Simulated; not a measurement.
## WO3: single-point calculation

The run: single-point calculation of WO3 (Pm-3m, 4 atoms in the cell). Method and program: DFT PBEsol, scalar-relativistic, plane waves, PAW, no spin polarisation.

The structure derives from a Materials Project entry. Figures and captions count atoms from 1; the log counts them from 0 in places.

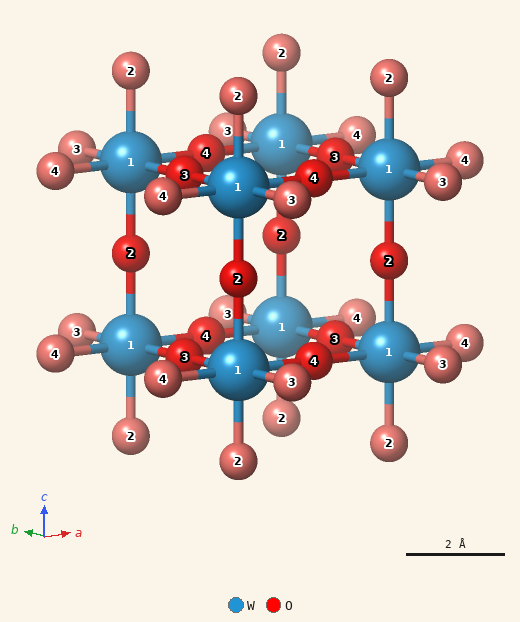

The structure (ball-and-stick view of the cell of the calculation, seen at an oblique angle; neighbours outside the cell are drawn fainter; atoms are numbered from 1 in the order of the input).

The input
```yaml
crystal:
  lattice:
    - [3.80620475, 0.0, 0.0]
    - [0.0, 3.80620475, 0.0]
    - [0.0, 0.0, 3.80620475]
  atoms:
    - { symbol: W, position: [0.0, 0.0, 0.0] }
    - { symbol: O, position: [0.0, 0.0, 0.5] }
    - { symbol: O, position: [0.0, 0.5, 0.0] }
    - { symbol: O, position: [0.5, 0.0, 0.0] }
basis:
  ecutwfc: 420
kpoints:
  mp_grid: { grid: [6, 6, 6] }
hamiltonian:
  xc: pbesol
  pseudopotentials: { kind: paw }
scf:
  occupations: { method: gaussian, width: 0.1 }
output:
  forces: true
  stress: true
  eigenvalues: true
```

Hardware: 4 threads of Arm Neoverse N1, 98 GiB of memory available, shared host.

Launch command:
```bash
dft run input.yaml --threads 4 --pin off --max-ram 8192MiB --backend cpu --events-out ev --progress --plain --runs-dir out
```

Log
```
Engine: dft, aarch64-unknown-linux-gnu
Pseudopotentials: kind: paw
Pseudopotential: W, paw, valence charge 14, recommended cutoff 420 eV (normal), W.paw
Pseudopotential: O, paw, valence charge 6, recommended cutoff 420 eV (normal), O.paw
Functional definition: PBEsol
  exchange = pbesol_x
  correlation = pbesol_c
Crystal: 4 atoms, lattice volume = 55.141 Å³
Basis set: ecut = 420 eV, 1045 PW (Γ), exchange–correlation on 54×54×54 points (8 copies of the dense FFT grid, shifted against one another)
Bands: 20, of which v1, the nominal top of the filled ones, is band 16 counted from 1 (15 counted from 0)
Symmetry: 48 space group operations
Space group: Pm-3m (ITA 221), of the structure as read, at distance tolerance 3.8e-5 Å
k-points: 20 of 216
Non-local potential: W, projectors of the file, l = 0: 3, l = 1: 2, l = 2: 2, l = 3: 1
Non-local potential: O, projectors of the file, l = 0: 2, l = 1: 2, l = 2: 1
PAW form: soft (Blöchl's): semilocal exchange-correlation on the pseudo side does not see the compensation charge
PAW frozen core: W, regenerated for the run's functional, and the local potential with it (the file was generated under x = pbe(κ = 0.804, μ = 0.2195149727645171), c = pbe(β = 0.06672455060314922))
PAW frozen core: O, regenerated for the run's functional, and the local potential with it (the file was generated under x = pbe(κ = 0.804, μ = 0.2195149727645171), c = pbe(β = 0.06672455060314922))
PAW one-centre angular grid: W, 590 points (default); XC on 64 Gauss nodes
PAW one-centre angular grid: O, 110 points (default); XC on 64 Gauss nodes
Initial density: superposition of atomic densities (neutral atoms: chi_scale 0, normalization atom), corrected by the library's trained network
Initial wavefunctions: pseudopotential atomic-orbital guess
Functional: x = pbesol(κ = 0.804, μ = 0.12345679012345678), c = pbesol(β = 0.046)
SCF iter   1: F=—  HF=-11940.145145 eV  |F-HF|=—  |Δ(HF+E_count)|=         —  Δρ=1.70e-2  dr2=1.36e-1  ethr=1.77e-3  ⟨swp⟩=5.7  Hψ=1945  notcnv=0
preconditioner: auto → Resta (q_TF=auto, 2.492 Å⁻¹)  ε∞=5.8  [insulator: Δε(μ)=0.326 eV  Ē_g=11.157 eV  σ=0.100 eV  W_gap=0.98  n_scr=18 (ndim 8)  ℏωp=24.5 eV  f_vac=0.201  D(μ)=0.08/eV (n_scr^D=0)  ε∞_Penn≈5.8]
SCF iter   2: F=—  HF=-11940.119508 eV  |F-HF|=—  |Δ(HF+E_count)|=   2.56e-2  Δρ=6.01e-3  dr2=1.84e-2  ethr=4.27e-4  ⟨swp⟩=2.2  Hψ=792  notcnv=0
SCF iter   3: F=—  HF=-11940.115863 eV  |F-HF|=—  |Δ(HF+E_count)|=   3.64e-3  Δρ=1.64e-3  dr2=7.41e-4  ethr=5.76e-5  ⟨swp⟩=2.9  Hψ=670  notcnv=0
SCF iter   4: F=—  HF=-11940.115790 eV  |F-HF|=—  |Δ(HF+E_count)|=   7.34e-5  Δρ=2.02e-4  dr2=1.99e-5  ethr=2.32e-6  ⟨swp⟩=2.0  Hψ=702  notcnv=0
SCF iter   5: F=—  HF=-11940.115324 eV  |F-HF|=—  |Δ(HF+E_count)|=   4.66e-4  Δρ=7.06e-5  dr2=4.41e-6  ethr=6.21e-8  ⟨swp⟩=2.8  Hψ=796  notcnv=0
SCF iter   6: F=—  HF=-11940.115326 eV  |F-HF|=—  |Δ(HF+E_count)|=   2.75e-6  Δρ=2.43e-5  dr2=6.76e-7  ethr=1.38e-8  ⟨swp⟩=2.4  Hψ=622  notcnv=0
SCF iter   7: F=-11940.115328 eV  HF=-11940.115328 eV  |F-HF|=4.98e-8  |Δ(HF+E_count)|=   1.56e-6  Δρ=5.09e-6  dr2=1.33e-8  ethr=3.13e-10  ⟨swp⟩=3.8  Hψ=1660  notcnv=0
SCF 1 converged in 7 iterations: F = -11940.115328 eV  dr2 = 1.33e-8
  greatest PAW one-centre occupation: 1.000 electrons in one spin orbital (limit 2), on the W atom at site 0 (counted from 0), in its partial waves of l = 0
SCF converged after 7 iterations
Free energy (F): -11940.115328 eV
Harris-Foulkes:  -11940.115328 eV  (|F-HF|=4.98e-8)
Internal energy: -11940.115326 eV  (E = F + TS)
E sigma→0 (E₀):  -11940.115327 eV
Entropy (-TS):   -0.000002 eV (-0.000 meV/atom)
Fermi energy:    6.258399 eV
--- Per-component energies (eV) ---
  E_band       = -353.241739
  E_kinetic    = 968.187372
  E_local      = -2720.862645  (includes V_loc(G=0)·N_el)
  E_nonlocal   = 144.396960
  E_hartree    = 1000.680783
  E_xc         = -480.007552
  E_vxc        = -513.912237  (∫ρ·V_xc dr)
  E_paw        = -8891.797466  (= ΣΔE_a)
  E_vpaw       = -232.419062  (= ΣTr[D̂ρ^β])
  E_aug_tail   = 0.007403  (compensation charges beyond the density's cutoff)
  E_ewald      = -1961.047836
  E_core_change = 0.327656  (= ΣΔE_core)
  E_smearing   = -0.000002  (= −TS)
  E_closure    = 0.000000  (closes the sum)
  Σ components = -11940.115328   (vs F -11940.115328, Δ=0.00e0)
--- Forces (eV/Å), atoms counted from 1 ---
  atom   1  W     -0.00000000     0.00000000    -0.00000000
  atom   2  O      0.00000000    -0.00000000     0.00000000
  atom   3  O      0.00000000     0.00000000     0.00000000
  atom   4  O      0.00000000    -0.00000000     0.00000000
  max |Σ_I F_I| component: 1.51e-29 eV/Å
--- Stress (GPa, compression-positive) ---
       -1.325213      -0.000000       0.000000
        0.000000      -1.325213       0.000000
        0.000000       0.000000      -1.325213
  P = ⅓ Tr σ = -1.3252 GPa (-13.252 kbar)
--- Band table (eV; the first three rows and the last of 20) ---
  k-point 0: bands = ["-68.7537", "-32.9796", "-32.9796", "-32.9796", "-12.4044", "-11.5937", "-11.5937", "2.8583", "2.8583", "2.8583", "4.7892", "4.7892", "4.7892", "4.9310", "4.9310", "4.9310", "6.5350", "6.5350", "6.5350", "11.5884"]
  k-point 1: bands = ["-68.7537", "-32.9983", "-32.9788", "-32.9788", "-12.2836", "-11.5882", "-11.3853", "1.9445", "2.8038", "2.8038", "4.0433", "4.0433", "4.2208", "4.7104", "4.8887", "4.8887", "6.5487", "7.7103", "7.7103", "11.5916"]
  k-point 2: bands = ["-68.7536", "-33.0350", "-32.9769", "-32.9769", "-12.1474", "-11.5772", "-10.7626", "-0.0728", "2.5661", "2.5661", "3.4113", "3.4113", "3.6687", "4.5615", "4.8966", "4.8966", "6.5763", "9.3215", "9.3215", "11.5980"]
  k-point 19: bands = ["-68.7531", "-33.0450", "-33.0450", "-33.0450", "-10.2740", "-10.2740", "-10.2740", "-1.1859", "-1.1859", "-0.6519", "0.5391", "0.5391", "0.5391", "5.9692", "5.9692", "5.9692", "11.4614", "11.4614", "11.4614", "15.0813"]
```

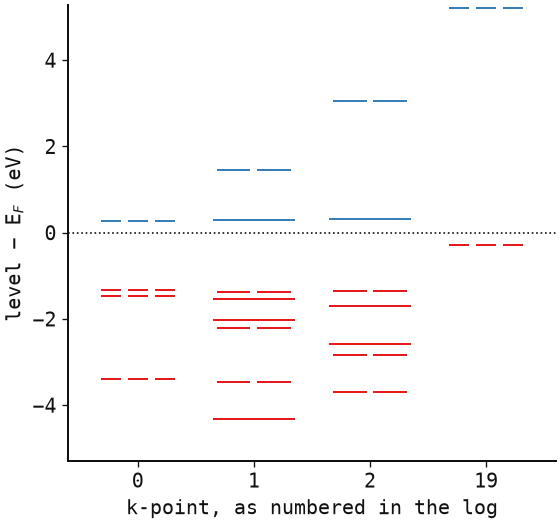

Kohn–Sham levels near the Fermi level (dotted) at the few k-points that the log prints; levels within 0.02 eV of each other stand side by side. Among these points the highest filled and lowest empty levels are 0.57 eV apart, which is the gap on the mesh.

Key numbers

| quantity | value |
| --- | --- |
| outcome | converged |
| space group (tolerance 0.01 Å) | Pm-3m (221) |
| electrons treated | 32 |
| free energy | −11940.1153 eV |
| Fermi energy | 6.258 eV |
| gap on the k-point mesh | 0.57 eV |
| pressure | −1.33 GPa |
| largest force (length of the vector) | under 0.001 eV/Å |
| wall time | 1.7 s (CPU time 3.7 s) |
| peak memory | 0.31 GiB |

Spin–orbit coupling is left out, which matters for W.
